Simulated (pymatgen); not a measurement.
# Diffraction lines of Bi₂Ru₂O₇

Bi₂Ru₂O₇, cubic, space group Fd3̄m (No. 227), with a = 10.281 Å (computed by DFT). This is a computed pattern, not a measured one: kinematic X-ray intensities for Cu Kα radiation (1.5418 Å) from 0° to 70°, with B factors of 0.5 to 0.8 Å² and neutral spherical atoms. Lines under 0.5 % of the strongest are left out. Each line is drawn as a peak 0.28° wide.

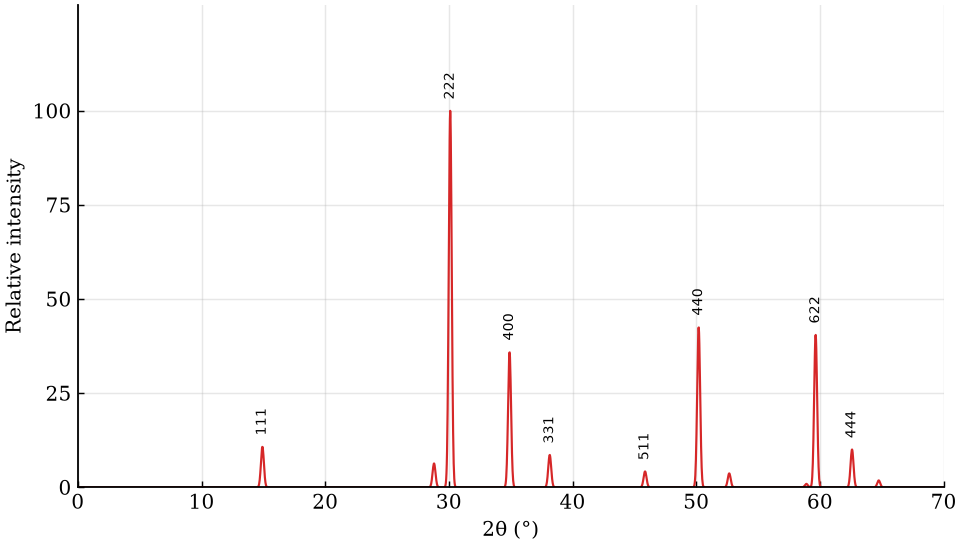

(222) dominates at 2θ = 30.11° (d = 2.968 Å). The next strongest, (440) at 50.20°, reaches 43 % of it. Four lines reach a fifth of the strongest: (222), (400), (440) and (622). Mixed indices such as (100) or (110) don't occur, because the cell is face-centred.

Measured cost: 1.9 s on 1 thread of Arm Neoverse V1, shared host (pymatgen, X-ray powder pattern, Bi2Ru2O7).
